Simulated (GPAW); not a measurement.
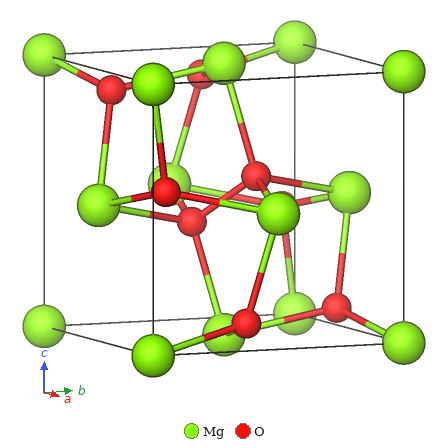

System: MgO₂, space group Pa-3 (No. 205). The picture shows the conventional cell.

Structure:
```yaml
crystal:
  lattice:
    - [4.82861, 0.00000, 0.00000]
    - [0.00000, 4.82861, 0.00000]
    - [0.00000, 0.00000, 4.82861]
  atoms:
    - { symbol: Mg, position: [0.00000, 0.00000, 0.00000] }
    - { symbol: Mg, position: [0.50000, 0.00000, 0.50000] }
    - { symbol: Mg, position: [0.50000, 0.50000, 0.00000] }
    - { symbol: Mg, position: [0.00000, 0.50000, 0.50000] }
    - { symbol: O, position: [0.58942, 0.91058, 0.08942] }
    - { symbol: O, position: [0.41058, 0.08942, 0.91058] }
    - { symbol: O, position: [0.91058, 0.08942, 0.58942] }
    - { symbol: O, position: [0.08942, 0.91058, 0.41058] }
    - { symbol: O, position: [0.08942, 0.58942, 0.91058] }
    - { symbol: O, position: [0.91058, 0.41058, 0.08942] }
    - { symbol: O, position: [0.41058, 0.41058, 0.41058] }
    - { symbol: O, position: [0.58942, 0.58942, 0.58942] }
```

Calculation (GPAW 26.7.0): PAW DFT in plane waves, on a grid or in atomic orbitals, no spin polarisation; energies at scaled volumes of the given cell, shape and fractions fixed, counted from the fit's minimum, third-order Birch-Murnaghan fit. Level: r2SCAN with D3(BJ).

- k mesh: 4×4×4
- occupations: Fermi–Dirac
- smearing width: 0.05 eV
- potentials: GPAW PAW data sets (gpaw data 1.2.1)
- wave cutoff: 800 eV
- program settings: basis pw

What does the calculation give for the energy against volume? The volume takes the values 8.8189, 9.0065, 9.1942, 9.3818, 9.5694, 9.7571, 9.9447 Å³/atom.

A third-order Birch–Murnaghan fit gives V0 = 9.34 Å³/atom, B0 = 156 GPa and B′ = 4.9. The energy is 15.59 meV/atom at volume 8.8189 Å³/atom and 17.01 meV/atom at 9.9447 Å³/atom; the lowest computed point is at volume 9.3818 Å³/atom (0.09 meV/atom), and no other minimum shows.

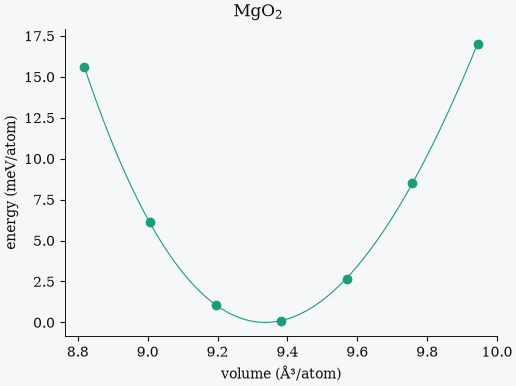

Caveats: coarse k mesh; the fit and the printed pressures don't fully agree, or the minimum lies near the end of the range; shape and atomic fractions are frozen while scaling, which makes layered, chain and framework solids too stiff.

Timing: the r2SCAN+D3(BJ) equation of state behind this (12 atoms in its input) took 32 min of wall time on one thread of Arm Neoverse V1. The host was shared with other jobs, which can slow a run.
